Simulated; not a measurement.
# RuRh: energies, forces and stress near the listed structure

How do energy, forces, pressure and gap of RuRh change under moves of single atoms, distortions that keep the symmetry, other functionals? Each case is one self-consistent run.

Computed with an electronic-structure code (DFT PBEsol, scalar-relativistic, plane waves, PAW, unless a step's input says otherwise).

1 further run of the same task is left out (it didn't finish).

### 1 Starting point

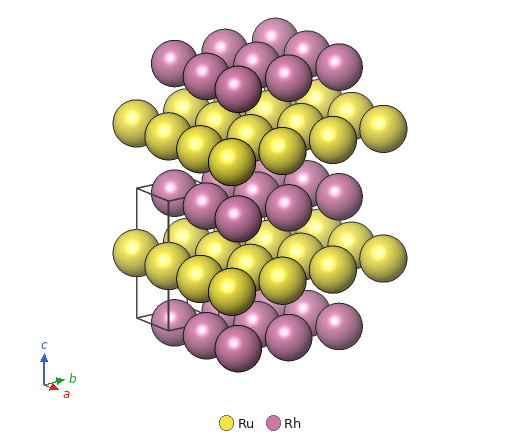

The starting structure, seen slightly off an axis (ruthenium yellow, rhodium pink). 3×3×2 cells are drawn. Atoms on the faces are drawn again on the opposite ones.

As a file:

```
CELL_PARAMETERS angstrom
2.70942 0.00000 0.00000
-1.35471 2.34642 0.00000
0.00000 0.00000 4.29837
ATOMIC_POSITIONS crystal
Ru 0.00000 0.00000 0.50000
Rh 0.66667 0.33333 0.00000
```

The structure comes from the Materials Project (structure only).

### 2 A change within the space group

Against the listed cell: strain xx, yy, zz, yz, xz, xy = +1.4, +1.4, +10.4, +0.0, +0.0, +0.0 %.

Contents of input.yaml:

```yaml
crystal:
  lattice:
    - [2.7463443478, 0.0, 0.0]
    - [-1.373172174, 2.3784039728, 0.0]
    - [0.0, 0.0, 4.7438079862]
  atoms:
    - { symbol: Ru, position: [0.0, 0.0, 0.5] }
    - { symbol: Rh, position: [0.66666667, 0.33333333, 0.0] }
basis:
  ecutwfc: 420
kpoints:
  mp_grid: { grid: [18, 18, 10] }
hamiltonian:
  xc: pbesol
scf:
  occupations: { method: gaussian, width: 0.1 }
output:
  forces: true
  stress: true
  eigenvalues: true
  write_density: true
  write_potential: true
  elf: true
  volumetric_format: npy
```

Started as:

```bash
$ dft run input.yaml --threads 1 --pin off --max-ram 1331MiB --backend cpu --events-out ev --progress --plain --runs-dir out
```

The program printed, shortened:

```text
Warning: RAYON_NUM_THREADS=1 ignored (pool sized by the plan → 1); use --threads N
[...]
Pseudopotentials: kind: paw
Pseudopotential: Ru, paw, valence charge 16, recommended cutoff 420 eV (normal), Ru.paw
Pseudopotential: Rh, paw, valence charge 17, recommended cutoff 420 eV (normal), Rh.paw
Functional definition: PBEsol
[...]
Crystal: 2 atoms, lattice volume = 30.986 Å³
Basis set: ecut = 420 eV, 597 PW (Γ), exchange–correlation on 40×40×64 points (8 copies of the dense FFT grid, shifted against one another)
Bands: 21, of which v1, the nominal top of the filled ones, is band 17 counted from 1 (16 counted from 0)
Symmetry: 12 space group operations
Space group: P-6m2 (ITA 187), of the structure as read, at distance tolerance 3.1e-5 Å
k-points: 222 of 3240 (time reversal used)
[...]
SCF iter   1: F=—  HF=-12154.620503 eV  |F-HF|=—  |Δ(HF+E_count)|=         —  Δρ=1.35e-2  dr2=4.22e-2  ethr=1.77e-3  ⟨swp⟩=4.7  Hψ=17868  notcnv=0
[...]
SCF iter   6: F=-12154.611737 eV  HF=-12154.611737 eV  |F-HF|=1.46e-8  |Δ(HF+E_count)|=   1.23e-8  Δρ=9.03e-6  dr2=2.51e-8  ethr=3.03e-10  ⟨swp⟩=8.7  Hψ=28152  notcnv=0
[...]
SCF converged after 6 iterations
Free energy (F): -12154.611737 eV
[...]
E sigma→0 (E₀):  -12154.605572 eV
Entropy (-TS):   -0.012330 eV (-6.165 meV/atom)
Fermi energy:    19.485151 eV
[...]
--- Forces (eV/Å), atoms counted from 1 ---
  atom   1  Ru     0.00000000    -0.00000000     0.00000000
  atom   2  Rh     0.00000000     0.00000000     0.00000000
[...]
--- Stress (GPa, compression-positive) ---
      -24.969079       0.000000       0.000000
        0.000000     -24.969079       0.000000
        0.000000       0.000000     -43.401185
  P = ⅓ Tr σ = -31.1131 GPa (-311.131 kbar)
--- Band table (eV; the first three rows and the last of 222) ---
  k-point 0: bands = ["-59.0950", "-53.3279", "-26.9752", "-26.7459", "-26.7459", "-23.3146", "-22.9395", "-22.9395", "12.1714", "14.1066", "16.5834", "17.0093", "17.0093", "17.6552", "17.6552", "18.4301", "18.4301", "19.7156", "20.0902", "20.0902", "26.5212"]
[...]
```

Run time: 30 s. Hardware: 1 thread of an x86-64 CPU, shared host; peak memory 0.44 GiB.

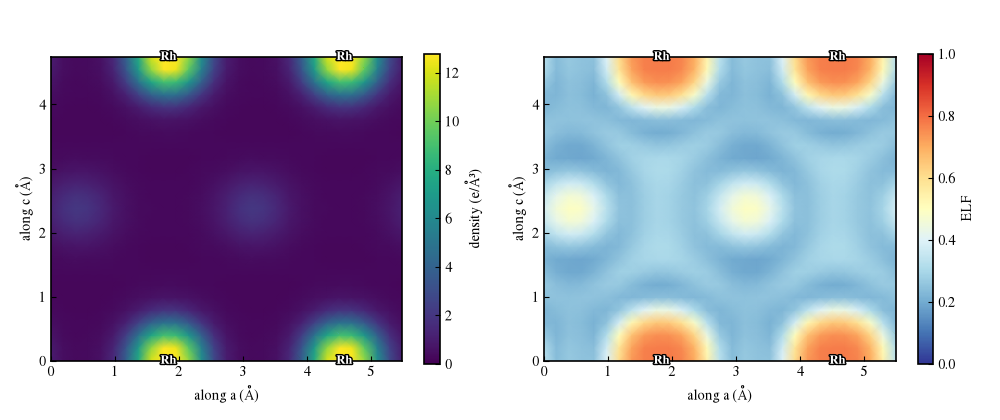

Density (left) and ELF (right) in a lattice plane of the grid's cell (edges 2.75 and 4.74 Å, at 0.333 of the third edge), which holds Rh. Only atoms in the plane are labelled; the density scale stops at 12.77 e/Å³. Both are smooth fields of the valence electrons: close to the nuclei they are not physical.

### 3 A further run, with the input changed

Edit input.yaml of step 2 so:

```diff
@@ -12,2 +12,3 @@
   mp_grid: { grid: [18, 18, 10] }
+  KSPACING: 0.3
 hamiltonian:
@@ -16,9 +17,6 @@
   occupations: { method: gaussian, width: 0.1 }
+  max_iter: 80
 output:
   forces: true
+  eigenvalues: true
   stress: true
-  eigenvalues: true
-  write_density: true
-  write_potential: true
-  elf: true
-  volumetric_format: npy
```

Started as:

```bash
$ dft run input.yaml --threads 1 --pin off --max-ram 1331MiB --backend cpu --events-out ev --progress --plain --runs-dir out
```

The program printed:

```text
Error: YAML parse error: error: line 13 column 3: unknown field `KSPACING`, expected one of mp_grid, list, band_path, initial_grid, further_shifts
  --> <input>:13:3
   |
11 | kpoints:
12 |   mp_grid: { grid: [18, 18, 10] }
13 |   KSPACING: 0.3
   |   ^ unknown field `KSPACING`, expected one of mp_grid, list, band_path, initial_grid, further_shifts
14 | hamiltonian:
15 |   xc: pbesol
   |
```

Wall time 0.03 s (1 thread, shared host); peak memory 0.05 GiB.

### 4 Diagnosis

The run ended at the input check. Its message: «line 13 column 3: unknown field `KSPACING`, expected one of mp_grid, list, band_path, initial_grid, further_shifts»

Look at the input: kpoints.KSPACING is 0.3. The key belongs to a different code's input format, or to another block.

Fix: delete kpoints.KSPACING.

### 5 A distortion that keeps the symmetry

What differs from the listed cell: strain xx, yy, zz, yz, xz, xy = +1.6, +1.6, +4.6, +0.0, +0.0, +0.0 %.

Contents of input.yaml:

```yaml
crystal:
  lattice:
    - [2.7520883077, 0.0, 0.0]
    - [-1.3760441539, 2.3833783879, 0.0]
    - [0.0, 0.0, 4.4950184406]
  atoms:
    - { symbol: Ru, position: [0.0, 0.0, 0.5] }
    - { symbol: Rh, position: [0.66666667, 0.33333333, 0.0] }
basis:
  ecutwfc: 420
kpoints:
  mp_grid: { grid: [18, 18, 10] }
hamiltonian:
  xc: pbesol
scf:
  occupations: { method: gaussian, width: 0.1 }
output:
  forces: true
  stress: true
  eigenvalues: true
  populations: true
```

Started as:

```bash
$ dft run input.yaml --threads 1 --pin off --max-ram 1331MiB --backend cpu --events-out ev --progress --plain --runs-dir out
```

The program printed, shortened:

```text
Warning: RAYON_NUM_THREADS=1 ignored (pool sized by the plan → 1); use --threads N
[...]
[... 4 set-up lines as earlier in the session ...]
[...]
Crystal: 2 atoms, lattice volume = 29.484 Å³
Basis set: ecut = 420 eV, 573 PW (Γ), exchange–correlation on 40×40×64 points (8 copies of the dense FFT grid, shifted against one another)
Bands: 21, of which v1, the nominal top of the filled ones, is band 17 counted from 1 (16 counted from 0)
[... 2 set-up lines as earlier in the session ...]
k-points: 222 of 3240 (time reversal used)
[...]
SCF iter   1: F=—  HF=-12154.977902 eV  |F-HF|=—  |Δ(HF+E_count)|=         —  Δρ=1.28e-2  dr2=3.87e-2  ethr=1.77e-3  ⟨swp⟩=4.7  Hψ=17927  notcnv=0
[...]
SCF iter   6: F=-12154.970481 eV  HF=-12154.970481 eV  |F-HF|=1.58e-9  |Δ(HF+E_count)|=   4.55e-8  Δρ=6.33e-6  dr2=4.80e-9  ethr=3.03e-10  ⟨swp⟩=5.0  Hψ=17891  notcnv=0
[...]
SCF converged after 6 iterations
Free energy (F): -12154.970481 eV
[...]
E sigma→0 (E₀):  -12154.964546 eV
Entropy (-TS):   -0.011870 eV (-5.935 meV/atom)
Fermi energy:    20.835834 eV
[...]
--- Forces (eV/Å), atoms counted from 1 ---
  atom   1  Ru     0.00000000     0.00000000     0.00000000
  atom   2  Rh    -0.00000000     0.00000000     0.00000000
[...]
--- Stress (GPa, compression-positive) ---
      -21.419584      -0.000000       0.000000
       -0.000000     -21.419584       0.000000
        0.000000       0.000000     -29.361211
  P = ⅓ Tr σ = -24.0668 GPa (-240.668 kbar)
--- Band table (eV; the first three rows and the last of 222) ---
[... band rows left out ...]
[...]
--- Löwdin populations: 2 sites ---
  site symbol       q [e]
     0     Ru     15.9261
     1     Rh     16.8669
  spilling = 0.006273 (of n_electrons = 33.000000)
```

Wall time 27 s (1 thread of an x86-64 CPU, shared host); peak memory 0.44 GiB.

Site by site:

```tsv
atom	Löwdin electrons
Ru1	15.93
Rh2	16.87
```

The Löwdin counts miss 0.21 of the 33 electrons, which the atomic orbitals do not span, so they are no charges.

### 6 Another functional, on a distorted cell: r2SCAN

What differs from the listed cell: strain xx, yy, zz, yz, xz, xy = +0.9, +0.9, +0.9, +0.0, +0.0, +0.0 %.

Contents of input.yaml:

```yaml
crystal:
  lattice:
    - [2.734287451, 0.0, 0.0]
    - [-1.3671437255, 2.3679623938, 0.0]
    - [0.0, 0.0, 4.3378271192]
  atoms:
    - { symbol: Ru, position: [0.0, 0.0, 0.5] }
    - { symbol: Rh, position: [0.66666667, 0.33333333, 0.0] }
basis:
  ecutwfc: 500
kpoints:
  mp_grid: { grid: [18, 18, 10] }
hamiltonian:
  xc: r2scan
scf:
  occupations: { method: gaussian, width: 0.1 }
output:
  forces: true
  stress: true
  eigenvalues: true
  populations: true
```

Started as:

```bash
$ dft run input.yaml --threads 1 --pin off --max-ram 1331MiB --backend cpu --events-out ev --progress --plain --runs-dir out
```

The program printed, shortened:

```text
Warning: RAYON_NUM_THREADS=1 ignored (pool sized by the plan → 1); use --threads N
[...]
[... 1 set-up line as earlier in the session ...]
Pseudopotential: Ru, paw, valence charge 16, recommended cutoff 500 eV (meta_gga), Ru.paw
Pseudopotential: Rh, paw, valence charge 17, recommended cutoff 500 eV (meta_gga), Rh.paw
Functional definition: r2SCAN
[...]
Crystal: 2 atoms, lattice volume = 28.086 Å³
Basis set: ecut = 500 eV, 699 PW (Γ), exchange–correlation on 80×80×128 points (64 copies of the dense FFT grid, shifted against one another)
Bands: 21, of which v1, the nominal top of the filled ones, is band 17 counted from 1 (16 counted from 0)
[... 1 set-up line as earlier in the session ...]
Space group: P-6m2 (ITA 187), of the structure as read, at distance tolerance 3.0e-5 Å
k-points: 222 of 3240 (time reversal used)
[...]
SCF iter   1: F=—  HF=-12305.870334 eV  |F-HF|=—  |Δ(HF+E_count)|=         —  Δρ=1.29e-2  dr2=4.25e-2  dr2_τ=1.77e-2  ethr=1.77e-3  ⟨swp⟩=4.8  Hψ=18640  notcnv=0
[...]
SCF iter   8: F=-12305.892093 eV  HF=-12305.892093 eV  |F-HF|=2.21e-8  |Δ(HF+E_count)|=   3.08e-7  Δρ=1.30e-5  dr2=6.80e-8  dr2_τ=3.38e-9  ethr=3.03e-10  ⟨swp⟩=6.0  Hψ=19856  notcnv=0
[...]
SCF converged after 8 iterations
Free energy (F): -12305.892093 eV
[...]
E sigma→0 (E₀):  -12305.886760 eV
Entropy (-TS):   -0.010666 eV (-5.333 meV/atom)
Fermi energy:    22.196246 eV
[...]
--- Forces (eV/Å), atoms counted from 1 ---
  atom   1  Ru     0.00000000    -0.00000000     0.00000000
  atom   2  Rh     0.00000000     0.00000000     0.00000000
[...]
--- Stress (GPa, compression-positive) ---
       -9.438307      -0.000000       0.000000
       -0.000000      -9.438307       0.000000
        0.000000       0.000000      -8.811606
  P = ⅓ Tr σ = -9.2294 GPa (-92.294 kbar)
--- Band table (eV; the first three rows and the last of 222) ---
[... band rows left out ...]
[...]
--- Löwdin populations: 2 sites ---
  site symbol       q [e]
     0     Ru     15.9326
     1     Rh     16.8728
  spilling = 0.005897 (of n_electrons = 33.000000)
```

It took 56 s on 1 thread of an x86-64 CPU, shared host; peak memory 0.52 GiB.

Site by site:

```tsv
atom	Löwdin electrons
Ru1	15.93
Rh2	16.87
```

The Löwdin counts miss 0.19 of the 33 electrons, which the atomic orbitals do not span, so they are no charges.

### 7 One atom moved

What differs from the listed cell: atom 2 (Rh) moved by 0.15 Å.

Contents of input.yaml:

```yaml
crystal:
  lattice:
    - [2.7094150211, 0.0, 0.0]
    - [-1.3547075106, 2.3464222377, 0.0]
    - [0.0, 0.0, 4.2983681]
  atoms:
    - { symbol: Ru, position: [0.0, 0.0, 0.5] }
    - { symbol: Rh, position: [0.6558345467, 0.3783550649, -0.0131166058] }
basis:
  ecutwfc: 420
kpoints:
  mp_grid: { grid: [15, 15, 8] }
hamiltonian:
  xc: pbesol
scf:
  occupations: { method: gaussian, width: 0.1 }
output:
  forces: true
  stress: true
  eigenvalues: true
  populations: true
```

Started as:

```bash
$ dft run input.yaml --threads 1 --pin off --max-ram 1331MiB --backend cpu --events-out ev --progress --plain --runs-dir out
```

The program printed:

```text
Warning: RAYON_NUM_THREADS=1 ignored (pool sized by the plan → 1); use --threads N
Engine: dft, x86_64-unknown-linux-gnu
[... 4 set-up lines as earlier in the session ...]
  exchange = pbesol_x
  correlation = pbesol_c
Crystal: 2 atoms, lattice volume = 27.327 Å³
Basis set: ecut = 420 eV, 537 PW (Γ), exchange–correlation on 40×40×60 points (8 copies of the dense FFT grid, shifted against one another)
Bands: 21, of which v1, the nominal top of the filled ones, is band 17 counted from 1 (16 counted from 0)
Symmetry: 1 space group operations
Space group: P1 (ITA 1), of the structure as read, at distance tolerance 3.0e-5 Å
k-points: 901 of 1800 (time reversal used)
Non-local potential: Ru, projectors of the file, l = 0: 3, l = 1: 2, l = 2: 2, l = 3: 1
Non-local potential: Rh, projectors of the file, l = 0: 3, l = 1: 2, l = 2: 2, l = 3: 1
PAW form: soft (Blöchl's): semilocal exchange-correlation on the pseudo side does not see the compensation charge
PAW frozen core: Ru, regenerated for the run's functional, and the local potential with it (the file was generated under x = pbe(κ = 0.804, μ = 0.2195149727645171), c = pbe(β = 0.06672455060314922))
PAW frozen core: Rh, regenerated for the run's functional, and the local potential with it (the file was generated under x = pbe(κ = 0.804, μ = 0.2195149727645171), c = pbe(β = 0.06672455060314922))
PAW one-centre angular grid: Ru, 590 points (default); XC on 64 Gauss nodes
PAW one-centre angular grid: Rh, 590 points (default); XC on 64 Gauss nodes
Initial density: superposition of atomic densities (neutral atoms: chi_scale 0, normalization atom), corrected by the library's trained network
Initial wavefunctions: pseudopotential atomic-orbital guess
Functional: x = pbesol(κ = 0.804, μ = 0.12345679012345678), c = pbesol(β = 0.046)
SCF iter   1: F=—  HF=-12155.125948 eV  |F-HF|=—  |Δ(HF+E_count)|=         —  Δρ=1.23e-2  dr2=2.81e-2  ethr=1.77e-3  ⟨swp⟩=4.7  Hψ=72844  notcnv=0
preconditioner: auto → none  [metal: Δε(μ)=0.001 eV  Ē_g=7.617 eV  σ=0.100 eV  W_gap=0.01  n_scr=8 (ndim 8)  ℏωp=29.3 eV  f_vac=0.000  D(μ)=2.33/eV (n_scr^D=22)  sad-step TF]
SCF iter   2: F=—  HF=-12155.122223 eV  |F-HF|=—  |Δ(HF+E_count)|=   3.72e-3  Δρ=6.43e-3  dr2=7.36e-3  ethr=8.50e-5  ⟨swp⟩=1.9  Hψ=37599  notcnv=0
SCF iter   3: F=—  HF=-12155.120403 eV  |F-HF|=—  |Δ(HF+E_count)|=   1.82e-3  Δρ=4.44e-4  dr2=2.02e-5  ethr=2.23e-5  ⟨swp⟩=2.0  Hψ=26109  notcnv=0
SCF iter   4: F=—  HF=-12155.120426 eV  |F-HF|=—  |Δ(HF+E_count)|=   2.27e-5  Δρ=1.63e-4  dr2=4.92e-6  ethr=6.11e-8  ⟨swp⟩=2.0  Hψ=33624  notcnv=0
SCF iter   5: F=—  HF=-12155.120425 eV  |F-HF|=—  |Δ(HF+E_count)|=   9.09e-7  Δρ=3.36e-5  dr2=1.29e-7  ethr=1.49e-8  ⟨swp⟩=2.1  Hψ=27226  notcnv=0
SCF iter   6: F=-12155.120425 eV  HF=-12155.120425 eV  |F-HF|=3.49e-8  |Δ(HF+E_count)|=   1.64e-9  Δρ=1.03e-5  dr2=4.14e-8  ethr=3.03e-10  ⟨swp⟩=5.1  Hψ=73103  notcnv=0
SCF 1 converged in 6 iterations: F = -12155.120425 eV  dr2 = 4.14e-8
SCF converged after 6 iterations
Free energy (F): -12155.120425 eV
Harris-Foulkes:  -12155.120425 eV  (|F-HF|=3.49e-8)
Internal energy: -12155.108787 eV  (E = F + TS)
E sigma→0 (E₀):  -12155.114606 eV
Entropy (-TS):   -0.011638 eV (-5.819 meV/atom)
Fermi energy:    22.988216 eV
--- Per-component energies (eV) ---
  E_band       = -142.292016
  E_kinetic    = 1087.316473
  E_local      = -2833.452116  (includes V_loc(G=0)·N_el)
  E_nonlocal   = 700.851768
  E_hartree    = 956.765595
  E_xc         = -410.141950
  E_vxc        = -516.723213  (∫ρ·V_xc dr)
  E_paw        = -6923.118157  (= ΣΔE_a)
  E_vpaw       = -493.816553  (= ΣTr[D̂ρ^β])
  E_aug_tail   = 0.000630  (compensation charges beyond the density's cutoff)
  E_ewald      = -4733.860527
  E_core_change = 0.529496  (= ΣΔE_core)
  E_smearing   = -0.011638  (= −TS)
  E_closure    = -0.000000  (closes the sum)
  Σ components = -12155.120425   (vs F -12155.120425, Δ=0.00e0)
--- Forces (eV/Å), atoms counted from 1 ---
  atom   1  Ru    -0.53624855     0.57812264    -0.61144341
  atom   2  Rh     0.53624387    -0.57811603     0.61139180
  max |Σ_I F_I| component: 5.16e-5 eV/Å
--- Stress (GPa, compression-positive) ---
       -7.015581       0.875571       0.680241
        0.875571      -4.518376      -0.970725
        0.680241      -0.970725      -1.432284
  P = ⅓ Tr σ = -4.3221 GPa (-43.221 kbar)
--- Band table (eV; the first three rows and the last of 901) ---
  k-point 0: bands = ["-56.0184", "-50.0863", "-24.0657", "-23.6313", "-23.5833", "-20.0859", "-19.6804", "-19.6498", "14.7467", "16.5840", "19.8050", "19.8577", "20.1092", "20.5951", "20.7563", "20.9821", "21.4609", "23.2016", "23.8809", "23.9849", "32.3697"]
  k-point 1: bands = ["-56.0182", "-50.0865", "-24.0582", "-23.6310", "-23.5833", "-20.0964", "-19.6808", "-19.6498", "14.9162", "16.6356", "19.7463", "19.7886", "20.0130", "20.5700", "20.6653", "21.0836", "21.6769", "23.2533", "23.3024", "23.9284", "33.1324"]
  k-point 2: bands = ["-56.0180", "-50.0872", "-24.0400", "-23.6305", "-23.5832", "-20.1219", "-19.6818", "-19.6499", "15.3944", "16.7612", "19.6375", "19.6905", "19.8275", "20.3225", "20.4790", "21.4986", "21.9776", "22.1669", "23.3537", "23.7398", "34.9170"]
  k-point 900: bands = ["-55.9511", "-49.9861", "-24.1092", "-23.9522", "-23.7391", "-20.3552", "-20.0425", "-19.8491", "16.8861", "17.0804", "18.0961", "19.2668", "19.7501", "20.8174", "21.3777", "23.2583", "23.7884", "24.0647", "25.4895", "29.4187", "33.0567"]
--- Löwdin populations: 2 sites ---
  site symbol       q [e]
     0     Ru     15.9350
     1     Rh     16.8586
  spilling = 0.006256 (of n_electrons = 33.000000)
```

Run time: 1.7 min. Hardware: 1 thread of an x86-64 CPU, shared host; peak memory 0.76 GiB.

Per atom:

```tsv
atom	Löwdin electrons
Ru1	15.93
Rh2	16.86
```

The Löwdin counts miss 0.21 of the 33 electrons, which the atomic orbitals do not span, so they are no charges.

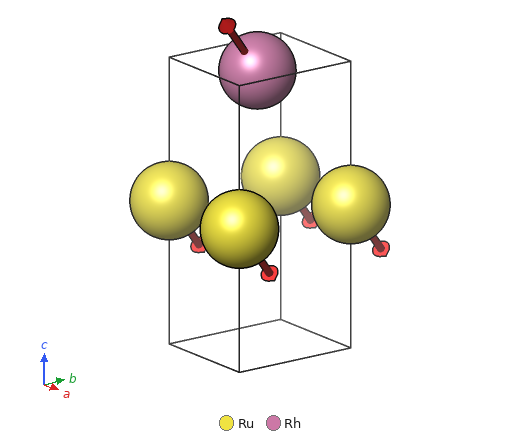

The distorted cell with the forces as red arrows; the longest stands for 1.00 eV/Å.

### 8 Results

```
step                                             case  energy (meV/atom)  pressure (GPa)  largest force (eV/Å)  gap on the mesh (eV)
   2                  a change within the space group               +0.0           -31.1                  0.00                  0.00
   5             a distortion that keeps the symmetry             -179.5           -24.1                  0.00                  0.00
   6  another functional, on a distorted cell: r2SCAN                n/a            -9.2                  0.00                  0.00
   7                                   one atom moved            -254.5*            -4.3                  1.00                  0.00
```

Energies are counted from step 2, with the smearing taken to zero; a star marks another k mesh, which can shift energies by itself, so starred rows don't rank against the others. Other atoms or functionals have another zero of energy (n/a). A gap of 0.00 means none on the mesh at this level.

What this shows: Among the distorted cells of the listed formula and level the largest force, 1.00 eV/Å, comes in step 7, shared by 2 atoms. The distorted cells of the listed formula and level show no gap on the mesh.
